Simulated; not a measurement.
Run report: Cr5SiB2, field-gradient calculation (part 1 of 2)

The run: field-gradient calculation of Cr5SiB2 (I4/mcm, 16 atoms in the cell). Method and program: DFT, PBE, plane-wave PAW, default files, scalar-relativistic, spin-polarised.

The structure derives from a Materials Project entry. Figures and captions count atoms from 1; the log counts them from 0 in places.

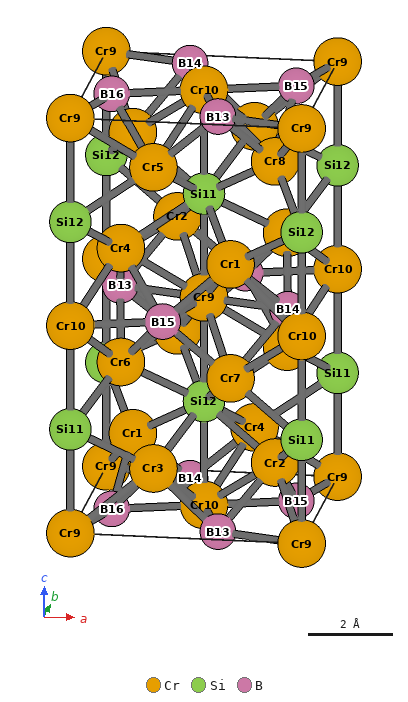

Figure 1. The structure (ball-and-stick view of the cell 2 times as large as that of the calculation, set on its symmetry axes, seen at an oblique angle; atoms are numbered from 1 in the order of the input).

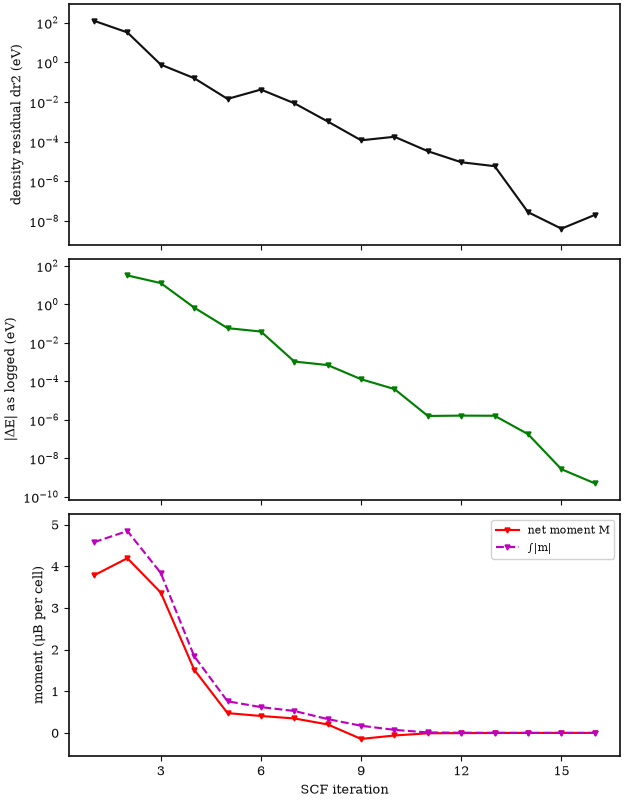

Figure 2. Convergence of the self-consistent field: density residual dr2, size of the energy change and magnetic moment against the SCF iteration. The residual falls unevenly and jumps up by a factor of two or more 2 times on the way down. The net moment goes from 3.8 to 0.0 μB per cell, and ∫|m| falls to zero.

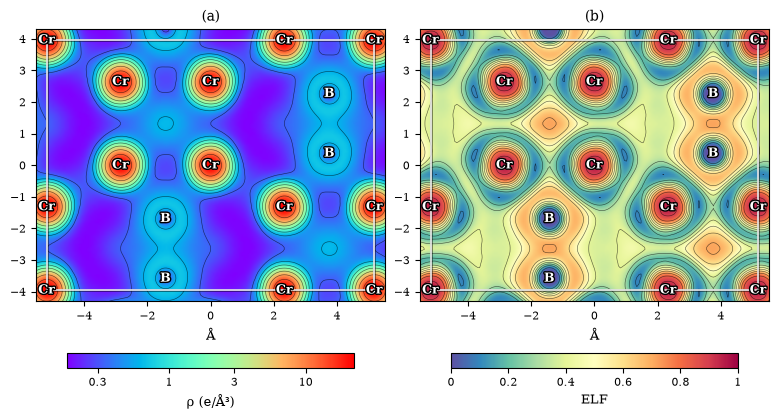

Figure 3. (a) valence electron density; (b) electron localisation function on the (110) plane of the conventional cell. B–B (1.89 Å): the density is about 0.64 e/Å³ at the midpoint; the ELF peaks at about 0.70 between the atoms. Cr–B (2.21 Å): ρ at the midpoint is about 0.45 e/Å³; the ELF is about 0.30 at the midpoint. Away from the nuclei the density in this plane falls to 0.18 e/Å³ at its lowest. The strong features right at Cr lie inside the PAW spheres (semicore, d or f shells) and say nothing about bonding. The fields are those of the smooth PAW valence density.

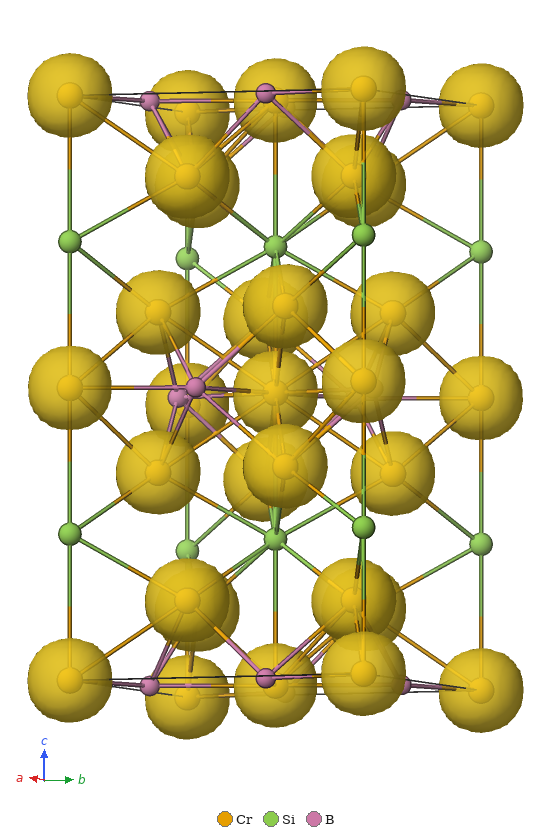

Figure 4. Isosurface of the valence electron density at 1.5 e/Å³ (yellow), seen at an oblique angle. Sticks mark near contacts. The outline is the cell set on symmetry axes. At this value the density breaks into separate islands; it holds about 60 % of the electrons treated as valence (semicore included). It is pinched off along the B–B (1.89 Å), Cr–B (2.16 Å), Cr–Si (2.39 Å) and Cr–Cr (2.53 Å) contacts. On the grid the lowest density along these lines, outside the cores, is 0.64 e/Å³ (B–B, 1.89 Å), 0.49 e/Å³ (Cr–B, 2.16 Å), 0.41 e/Å³ (Cr–Si, 2.39 Å) and 0.37 e/Å³ (Cr–Cr, 2.53 Å).

These pictures come from the run below.

Input
```yaml
crystal:
  lattice:
    - [-2.79904, 2.79904, 5.185012]
    - [2.79904, -2.79904, 5.185012]
    - [2.79904, 2.79904, -5.185012]
  atoms:
    - { symbol: Cr, position: [0.803943, 0.303943, 0.833342], spin: 3.0 }
    - { symbol: Cr, position: [0.470601, 0.970601, 0.166658], spin: 3.0 }
    - { symbol: Cr, position: [0.303943, 0.470601, 0.5], spin: 3.0 }
    - { symbol: Cr, position: [0.970601, 0.803943, 0.5], spin: 3.0 }
    - { symbol: Cr, position: [0.029399, 0.196057, 0.5], spin: 3.0 }
    - { symbol: Cr, position: [0.696057, 0.529399, 0.5], spin: 3.0 }
    - { symbol: Cr, position: [0.529399, 0.029399, 0.833342], spin: 3.0 }
    - { symbol: Cr, position: [0.196057, 0.696057, 0.166658], spin: 3.0 }
    - { symbol: Cr, position: [0.0, 0.0, 0.0], spin: 3.0 }
    - { symbol: Cr, position: [0.5, 0.5, 0.0], spin: 3.0 }
    - { symbol: Si, position: [0.25, 0.25, 0.0] }
    - { symbol: Si, position: [0.75, 0.75, 0.0] }
    - { symbol: B, position: [0.119392, 0.619392, 0.738784] }
    - { symbol: B, position: [0.880608, 0.380608, 0.261216] }
    - { symbol: B, position: [0.619392, 0.880608, 0.5] }
    - { symbol: B, position: [0.380608, 0.119392, 0.5] }
magnetization:
  spin_polarized: true
kpoints:
  mp_grid: { grid: [8, 8, 8] }
scf:
  occupations: { method: fermi_dirac, width: 0.05 }
hamiltonian:
  xc: pbe
  pseudopotentials: { kind: paw }
output:
  forces: true
  stress: true
  populations: true
  efg:
    quadrupole_moments_barn: { Cr: -0.15, B: 0.04059 }
    contact_densities: true
  write_density: true
  write_potential: true
  elf: true
  volumetric_format: npy
```

Launched with:
```bash
dft run input.yaml --threads 1 --pin off --max-ram 3072MiB --backend cpu --events-out ev --progress --plain --runs-dir out
```

What the program printed
```
Engine: dft, aarch64-unknown-linux-gnu
Pseudopotentials: kind: paw
Pseudopotential: Cr, paw, valence charge 14, recommended cutoff 420 eV (normal), Cr.paw
Pseudopotential: Si, paw, valence charge 4, recommended cutoff 420 eV (normal), Si.paw
Pseudopotential: B, paw, valence charge 3, recommended cutoff 420 eV (normal), B.paw
Functional definition: PBE
  parameter kappa = 0.804
  parameter beta = 0.06672455060314922
  exchange = pbe_x(kappa = kappa, mu = beta*pi^2/3)
  correlation = pbe_c(beta = beta)
Crystal: 16 atoms, lattice volume = 162.490 Å³
Basis set: ecut = 420 eV, 3161 PW (Γ), exchange–correlation on 90×90×90 points (8 copies of the dense FFT grid, shifted against one another)
Bands: 114, of which v1, the nominal top of the filled ones, is band 80 counted from 1 (79 counted from 0)
Symmetry: 16 space group operations
Space group: I4/mcm (ITA 140), of the structure as read, at distance tolerance 5.5e-5 Å
Magnetic group: BNS 140.541 (UNI 1201), of the structure as read, at distance tolerance 5.5e-5 Å
k-points: 59 of 512
Non-local potential: Cr, projectors of the file, l = 0: 3, l = 1: 2, l = 2: 3, l = 3: 1
Non-local potential: Si, projectors of the file, l = 0: 2, l = 1: 2, l = 2: 2
Non-local potential: B, projectors of the file, l = 0: 2, l = 1: 2, l = 2: 1
PAW form: soft (Blöchl's): semilocal exchange-correlation on the pseudo side does not see the compensation charge
PAW one-centre angular grid: Cr, 590 points (default); XC on 64 Gauss nodes
PAW one-centre angular grid: Si, 110 points (default); XC on 64 Gauss nodes
PAW one-centre angular grid: B, 110 points (default); XC on 64 Gauss nodes
Initial density: superposition of atomic densities (chi_scale 0.1, normalization cell)
Starting moments: Σ|m| = 30 μB on 10 of 16 sites
Initial wavefunctions: pseudopotential atomic-orbital guess
Functional: x = pbe(κ = 0.804, μ = 0.2195149727645171), c = pbe(β = 0.06672455060314922)
SCF iter   1: F=—  HF=-35723.189193 eV  |F-HF|=—  |Δ(HF+E_count)|=         —  Δρ=2.93e-1 (↑2.93e-1 ↓9.22e-2)  dr2=1.25e2  dr2_m=4.44e1  M=3.781 μB ∫|m|=4.577 μB  β_m=0.30  ethr=3.10e-3  ⟨swp⟩=5.8  Hψ=46893  notcnv=0  defer=41
Mixer restart at iter 1: flushing history
preconditioner: auto → Kerker (q_TF=auto, 2.721 Å⁻¹)  [metal: Δε(μ)=0.000 eV  Ē_g=7.646 eV  σ=0.050 eV  W_gap=0.00  n_scr=60 (ndim 8)  ℏωp=26.1 eV  f_vac=0.000  D(μ)=11.56/eV (n_scr^D=128)]
spin=Collinear: Kerker preconditioning applied to the charge; magnetization (m = ρ↑ − ρ↓) channel mixes plain (no charge-response kernel on spin).
SCF iter   2: F=—  HF=-35691.223389 eV  |F-HF|=—  |Δ(HF+E_count)|=    3.20e1  Δρ=1.70e-1 (↑1.70e-1 ↓7.86e-2)  dr2=3.23e1  dr2_m=2.03e1  M=4.193 μB ∫|m|=4.845 μB  β_m=0.49  ethr=3.10e-3  ⟨swp⟩=3.0  Hψ=29125  notcnv=0  defer=1750
SCF iter   3: F=—  HF=-35678.398359 eV  |F-HF|=—  |Δ(HF+E_count)|=    1.28e1  Δρ=4.34e-2 (↑3.81e-2 ↓4.34e-2)  dr2=7.71e-1  dr2_m=2.20e0  M=3.369 μB ∫|m|=3.840 μB  β_m=0.69  ethr=3.10e-3  ⟨swp⟩=3.7  Hψ=27990  notcnv=0  defer=1613
SCF iter   4: F=—  HF=-35679.080544 eV  |F-HF|=—  |Δ(HF+E_count)|=   6.82e-1  Δρ=1.30e-2 (↑6.59e-3 ↓1.30e-2)  dr2=1.60e-1  dr2_m=1.28e-1  M=1.519 μB ∫|m|=1.843 μB  β_m=0.85  ethr=4.82e-4  ⟨swp⟩=2.7  Hψ=26344  notcnv=0  defer=1518
SCF iter   5: F=—  HF=-35679.022250 eV  |F-HF|=—  |Δ(HF+E_count)|=   5.83e-2  Δρ=3.34e-3 (↑3.34e-3 ↓1.95e-3)  dr2=1.44e-2  dr2_m=5.13e-3  M=0.475 μB ∫|m|=0.759 μB  β_m=0.88  ethr=9.97e-5  ⟨swp⟩=2.0  Hψ=22783  notcnv=0  defer=1518
SCF iter   6: F=—  HF=-35679.061045 eV  |F-HF|=—  |Δ(HF+E_count)|=   3.88e-2  Δρ=3.76e-3 (↑3.76e-3 ↓2.99e-3)  dr2=4.26e-2  dr2_m=5.97e-3  M=0.406 μB ∫|m|=0.619 μB  β_m=0.88  ethr=9.00e-6  ⟨swp⟩=2.0  Hψ=25811  notcnv=0  defer=1527
SCF iter   7: F=—  HF=-35679.062110 eV  |F-HF|=—  |Δ(HF+E_count)|=   1.07e-3  Δρ=3.06e-3 (↑3.06e-3 ↓8.14e-4)  dr2=8.71e-3  dr2_m=5.02e-3  M=0.347 μB ∫|m|=0.526 μB  β_m=0.94  ethr=9.00e-6  ⟨swp⟩=2.0  Hψ=25886  notcnv=0  defer=1546
SCF iter   8: F=—  HF=-35679.061407 eV  |F-HF|=—  |Δ(HF+E_count)|=   7.03e-4  Δρ=1.35e-3 (↑9.27e-4 ↓1.35e-3)  dr2=1.05e-3  dr2_m=1.70e-3  M=0.203 μB ∫|m|=0.331 μB  β_m=0.97  ethr=5.45e-6  ⟨swp⟩=2.2  Hψ=23427  notcnv=0  defer=1548
SCF iter   9: F=—  HF=-35679.061537 eV  |F-HF|=—  |Δ(HF+E_count)|=   1.29e-4  Δρ=1.07e-3 (↑9.60e-4 ↓1.07e-3)  dr2=1.18e-4  dr2_m=1.51e-3  M=-0.145 μB ∫|m|=0.172 μB  β_m=0.99  ethr=6.59e-7  ⟨swp⟩=2.2  Hψ=23689  notcnv=0  defer=1502
SCF iter  10: F=—  HF=-35679.061497 eV  |F-HF|=—  |Δ(HF+E_count)|=   3.97e-5  Δρ=4.90e-4 (↑4.27e-4 ↓4.90e-4)  dr2=1.78e-4  dr2_m=2.79e-4  M=-0.062 μB ∫|m|=0.073 μB  β_m=0.99  ethr=7.36e-8  ⟨swp⟩=2.1  Hψ=23762  notcnv=0  defer=1474
SCF iter  11: F=—  HF=-35679.061499 eV  |F-HF|=—  |Δ(HF+E_count)|=   1.59e-6  Δρ=8.19e-5 (↑8.01e-5 ↓8.19e-5)  dr2=3.33e-5  dr2_m=4.32e-6  M=-0.009 μB ∫|m|=0.011 μB  β_m=1.00  ethr=7.36e-8  ⟨swp⟩=2.0  Hψ=20774  notcnv=0  defer=1474
SCF iter  12: F=—  HF=-35679.061497 eV  |F-HF|=—  |Δ(HF+E_count)|=   1.66e-6  Δρ=4.11e-5 (↑4.11e-5 ↓3.80e-5)  dr2=9.26e-6  dr2_m=6.26e-7  M=-0.005 μB ∫|m|=0.005 μB  β_m=1.00  ethr=2.08e-8  ⟨swp⟩=2.0  Hψ=18391  notcnv=0  defer=1464
SCF iter  13: F=—  HF=-35679.061498 eV  |F-HF|=—  |Δ(HF+E_count)|=   1.63e-6  Δρ=2.75e-5 (↑2.73e-5 ↓2.75e-5)  dr2=5.87e-6  dr2_m=9.01e-8  M=-0.002 μB ∫|m|=0.002 μB  β_m=1.00  ethr=5.79e-9  ⟨swp⟩=1.2  Hψ=13593  notcnv=0  defer=1464
SCF iter  14: F=—  HF=-35679.061498 eV  |F-HF|=—  |Δ(HF+E_count)|=   1.80e-7  Δρ=2.48e-6 (↑2.24e-6 ↓2.48e-6)  dr2=2.82e-8  dr2_m=2.51e-9  M=-0.000 μB ∫|m|=0.000 μB  β_m=0.93  ethr=3.67e-9  ⟨swp⟩=2.0  Hψ=15947  notcnv=0  defer=1464
SCF iter  15: F=—  HF=-35679.061498 eV  |F-HF|=—  |Δ(HF+E_count)|=   2.71e-9  Δρ=1.12e-6 (↑9.01e-7 ↓1.12e-6)  dr2=4.15e-9  dr2_m=7.75e-10  M=-0.000 μB ∫|m|=0.000 μB  β_m=0.94  ethr=1.76e-11  ⟨swp⟩=2.2  Hψ=22544  notcnv=0  defer=1464
SCF iter  16: F=-35679.061498 eV  HF=-35679.061498 eV  |F-HF|=1.98e-8  |Δ(HF+E_count)|=  5.02e-10  Δρ=1.46e-6 (↑1.46e-6 ↓1.43e-6)  dr2=2.05e-8  dr2_m=3.18e-11  M=-0.000 μB ∫|m|=0.000 μB  ethr=2.59e-12  ⟨swp⟩=11.0  Hψ=75163  notcnv=0
SCF 1 converged in 16 iterations: F = -35679.061498 eV  dr2 = 2.05e-8
  greatest PAW one-centre occupation: 1.000 electrons in one spin orbital (limit 2), on the Cr atom at site 9 (counted from 0), in its partial waves of l = 0
WARN: the starting moments were not kept: the SCF closed with an absolute magnetisation of 1.0e-4 μB, where they sum to 30 μB in size (10 sites). That is at most 0.1 of that sum. Measured as dr2_m measures the in/out step, that magnetisation stands 1.3e-9 eV from none, at or under the dr2_threshold of 1.0e-7 eV: it is no larger than a step whose dr2_m would equal this threshold. The system may hold no moment; this SCF shows only that its start led to no more than that. To try another start: raise the starting moments (crystal.atoms[].spin, magnetization.per_species, magnetization.initial_magnetization, or on a non-collinear deck that types none of these the spinor_matrix: blocks that start its atoms; where the total moment is fixed, keep their sum and leave initial_magnetization as it is; typed ones take the place of any that the run laid by itself, positive ones on a crystal's lanthanoids without a Hubbard term where scf.initial_density.shell_occupations: [] is typed) or, if the notice of its spin-set hold's release reads "site moments contracting" or "site moments show no strong build", lengthen the hold (scf.mixing.spin_hold: { on: { confirm: 4 } }). Each may lead to a state that holds a moment. A second SCF, from the converged charge density, with the starting moments and any scf.initial_density.shell_occupations laid on it anew, would have followed, and was not run: the deck does not ask for one (magnetization.retry_lost_moments is false, the default). To let it run, set magnetization.retry_lost_moments: true and run the deck again, where that key's refused combinations let it; where memory then withholds it, that run's warning says so.
SCF converged after 16 iterations
Magnetization: -0.0001 μB (80.0000 up, 80.0000 down)
Absolute magnetization: 0.0001 μB (∫|ρ↑−ρ↓|, with the PAW one-centre terms)
Spin contamination: 0.0000 ħ² per cell (⟨S²⟩ above its minimum at these occupations)
Per-site moments (μB) at R_I (Å): [(-1.1104251190896878e-5, 0.8905545748050824), (-1.1104251190733482e-5, 0.8905545748050825), (-1.1104251191225928e-5, 0.8905545748050825), (-1.1104251191072876e-5, 0.8905545748050822), (-1.11042511909299e-5, 0.8905545748050825), (-1.1104251191083691e-5, 0.8905545748050818), (-1.1104251190792239e-5, 0.8905545748050825), (-1.1104251191100922e-5, 0.8905545748050824), (-1.2539332521918488e-6, 0.9211305940056091), (-1.2539332523193972e-6, 0.9211305940056091), (3.6137964465138073e-7, 0.9864760126407118), (3.6137964460328127e-7, 0.986476012640712), (6.792355281298291e-7, 0.7798000779270285), (6.792355282062735e-7, 0.7798000779270285), (6.792355284385879e-7, 0.7798000779270288), (6.79235528379587e-7, 0.7798000779270288)]
Free energy (F): -35679.061498 eV
Harris-Foulkes:  -35679.061498 eV  (|F-HF|=1.98e-8)
Internal energy: -35678.927902 eV  (E = F + TS)
E sigma→0 (E₀):  -35678.994700 eV
Entropy (-TS):   -0.133597 eV (-8.350 meV/atom)
Fermi energy:    17.566214 eV
--- Per-component energies (eV) ---
  E_band       = -1510.491058
  E_kinetic    = 3726.843688
  E_local      = -13738.279546  (includes V_loc(G=0)·N_el)
  E_nonlocal   = 879.065273
  E_hartree    = 6037.295697
  E_xc         = -1650.684963
  E_vxc        = -2048.140309  (∫ρ·V_xc dr)
  E_paw        = -13286.909040  (= ΣΔE_a)
  E_vpaw       = -2404.574632  (= ΣTr[D̂ρ^β])
  E_aug_tail   = 0.003524  (compensation charges beyond the density's cutoff)
  E_ewald      = -17646.262535
  E_smearing   = -0.133597  (= −TS)
  E_closure    = 0.000000  (closes the sum)
  Σ components = -35679.061498   (vs F -35679.061498, Δ=0.00e0)
--- Forces (eV/Å), atoms counted from 1 ---
  atom   1  Cr     0.01552977     0.01552977    -0.06763245
  atom   2  Cr    -0.01552977    -0.01552977    -0.06763245
  atom   3  Cr    -0.01552977     0.01552977    -0.06763245
  atom   4  Cr     0.01552977    -0.01552977    -0.06763245
  atom   5  Cr    -0.01552977     0.01552977     0.06763245
  atom   6  Cr     0.01552977    -0.01552977     0.06763245
  atom   7  Cr     0.01552977     0.01552977     0.06763245
  atom   8  Cr    -0.01552977    -0.01552977     0.06763245
  atom   9  Cr     0.00000000     0.00000000     0.00000000
  atom  10  Cr     0.00000000    -0.00000000     0.00000000
  atom  11  Si    -0.00000000     0.00000000     0.00000000
  atom  12  Si    -0.00000000    -0.00000000     0.00000000
  atom  13  B      0.00418826     0.00418826     0.00000000
  atom  14  B     -0.00418826    -0.00418826     0.00000000
  atom  15  B     -0.00418826     0.00418826     0.00000000
  atom  16  B      0.00418826    -0.00418826     0.00000000
  max |Σ_I F_I| component: 4.34e-18 eV/Å
--- Stress (GPa, compression-positive) ---
       -1.003267       0.000000       0.000000
        0.000000      -1.003267       0.000000
        0.000000       0.000000      -1.034941
  P = ⅓ Tr σ = -1.0138 GPa (-10.138 kbar)
```

Run time: the run behind this (16 atoms in its input) took 16 min of wall time on one thread of Arm Neoverse N1, with a peak memory of 1.7 GiB. The host was shared, so the time is rough. The program was a development build.
